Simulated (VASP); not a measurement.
**ScF₃: density, localisation and related maps**

```
CELL_PARAMETERS angstrom
2.84207 -1.64087 -2.32213
0.00000 3.28175 -2.32213
2.84207 1.64087 2.32213
ATOMIC_POSITIONS crystal
Sc 0.00000 0.00000 0.00000
F 0.99983 0.00017 0.50000
F 0.50000 0.99983 0.99983
F 0.00017 0.50000 0.00017
```

Space group Pm-3m.

These are results of VASP Kohn-Sham DFT of a periodic cell, PBEsol, VASP PAW PBE potentials, recommended in VASP, not measurements.

Core electrons are frozen (PAW), and the valence fields are smoothed inside the atomic spheres.

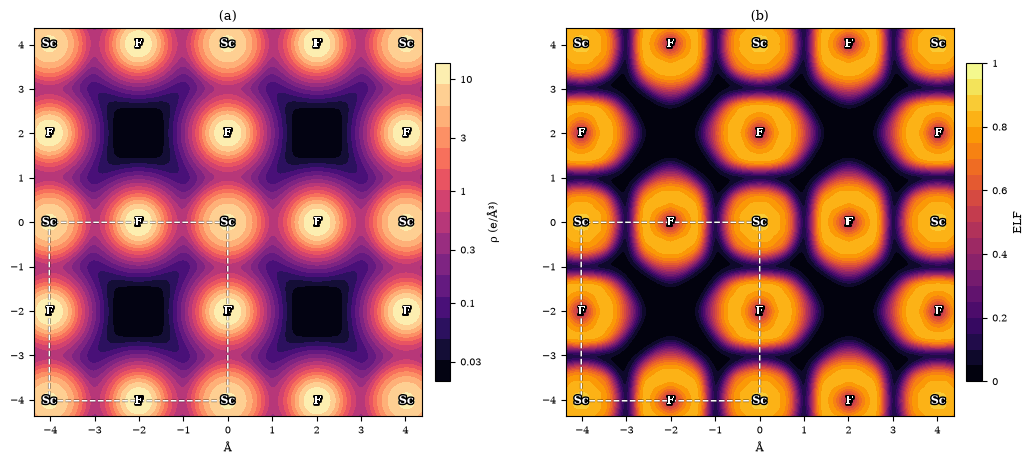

Figure 1. (a) valence pseudo-density; (b) ELF on the (010) plane of the conventional cell.

Question: What do the fields say about this system?

Answer: The section cuts through Sc and F sites. Sc–F (2.01 Å): ρ is about 0.55 e/Å³ halfway; the ELF peaks at about 0.80 in the valence shell of F, 0.6 Å from its nucleus, and drops to about 0.15 between the two atoms: no localised pair shows between them. Between the atoms the lowest density in this plane is 0.007 e/Å³. The features right at Sc lie inside the PAW spheres, where the map follows smoothed inner orbitals and isn't to be read closely.

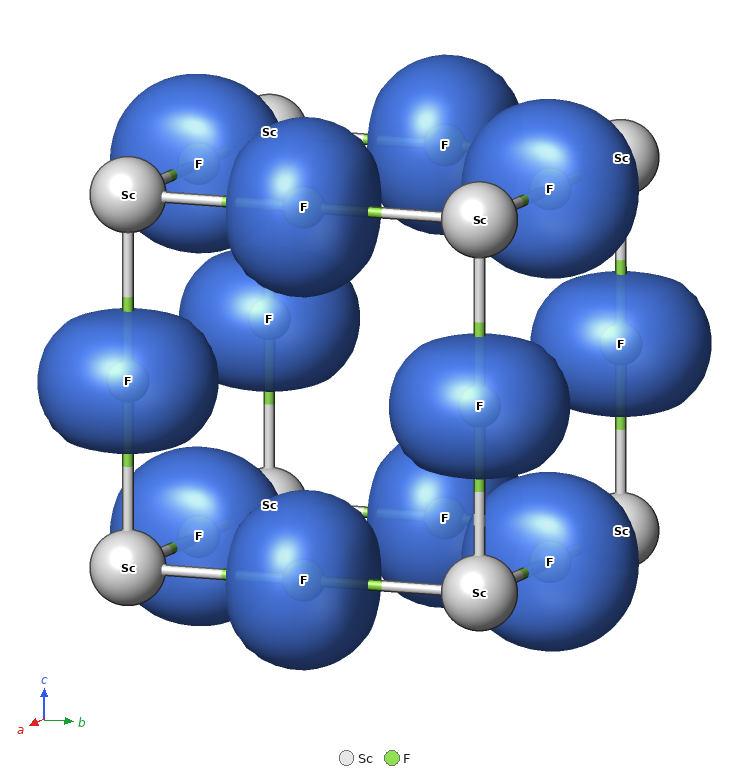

Figure 2. Isosurface of the electron localisation function at 0.6 (blue), seen slightly off an axis. Core shells and regions of very low density are left out. Sticks mark near contacts.

Question: Identify the bonds, lone pairs and shells in this picture.

Answer: The surface consists of three regions wrapped around F (the valence shell of each), counted in one cell of 4 atoms. Any copies at cell faces, edges or corners count once.

Question: Does the calculation give a band gap?

Answer: It is gapped, with a Kohn–Sham gap of 6.2 eV on the k-point mesh, an upper bound to the gap of this method.

Cost: the PBEsol single point behind this (4 atoms in its input) took 35 s of wall time on one MPI rank of Intel Xeon Platinum 8488C (Sapphire Rapids). Launch command: `mpirun -np 1 vasp_std > vasp.out`. The host was shared with other jobs.
